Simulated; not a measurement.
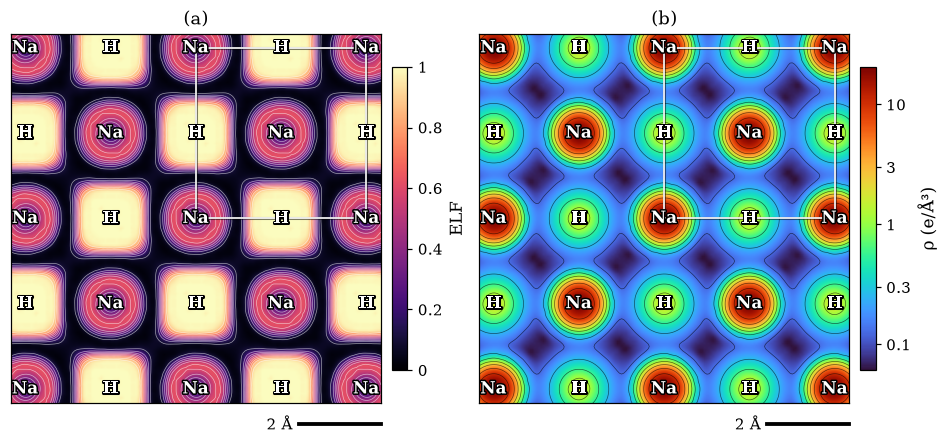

The picture shows: NaH. (a) electron localisation function; (b) valence pseudo-density on the (010) plane of the conventional cell.

Space group Fm-3m; computed pressure about 20 GPa in this cell.

Method: DFT LDA, scalar-relativistic, plane waves, PAW.

```
CELL_PARAMETERS angstrom
4.15225 0.00000 0.00000
0.00000 4.15225 0.00000
0.00000 0.00000 4.15225
ATOMIC_POSITIONS crystal
Na 0.00000 0.00000 0.00000
Na 0.50000 0.50000 0.00000
Na 0.50000 0.00000 0.50000
Na 0.00000 0.50000 0.50000
H 0.50000 0.00000 0.00000
H 0.00000 0.50000 0.00000
H 0.00000 0.00000 0.50000
H 0.50000 0.50000 0.50000
```

What do the fields say about this system?

- Atoms in the plane: Na and H.
- Na–H (2.08 Å): the density is about 0.16 e/Å³ at the midpoint; the ELF climbs to about 1 towards the hydrogen; a hydride-like H with a filled shell, bound largely ionically.
- Between the atoms the lowest density in this plane is 0.06 e/Å³.
- The features right at Na lie inside the PAW spheres, where the map follows smoothed inner orbitals and isn't to be read closely.

Does the calculation make it a metal, or give it a gap?

It is gapped, with a Kohn–Sham gap of 4.2 eV on the k-point mesh (the band edges may lie off the mesh, which would make the gap smaller).

Cost: the LDA cell relaxation behind this (2 atoms in its input) needed 2.8 s (wall time) on one thread of Arm Neoverse N1. The command was `dft run input.yaml --threads 1 --pin off --max-ram 1228MiB --backend cpu --events-out ev --progress --plain --runs-dir out`. The host was shared with other jobs. The program was a development build.
